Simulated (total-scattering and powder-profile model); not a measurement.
# Peak widths in the powder pattern of BiB₃O₆: size and strain

BiB₃O₆, orthorhombic, space group Pca2₁ (No. 29), with a = 18.445 Å, b = 4.456 Å and c = 4.285 Å (computed by DFT). The lines were simulated for X-rays of 0.4138 Å with everything equal but the crystallites: large ones, ones of 50 nm and 12 nm, and ones with a microstrain of 0.4 %. The left panel shows the shape that the simulation gives one line, without its neighbours; the right one shows the widths of all lines.

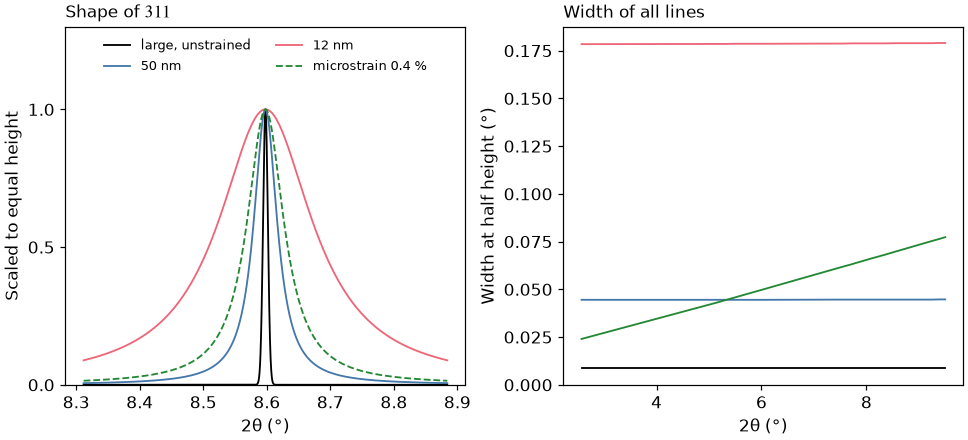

(311) at 8.6° is 0.009° wide for large, unstrained crystallites, which is the instrument's share, and 0.179° for crystallites of 12 nm. Scherrer's formula D = 0.9λ/(β cos θ), with the difference of 0.170° as β, gives 12.6 nm, close to the 12 nm put in. Microstrain, a spread of the lattice constants, broadens lines by 4ε tan θ and so acts most at high angles (0.024° to 0.077° wide over this range at 0.4 %), while the size broadens them by 1/cos θ, nearly evenly at low angles. That difference tells the two apart. The run says nothing on whether this crystal structure is the stable one.
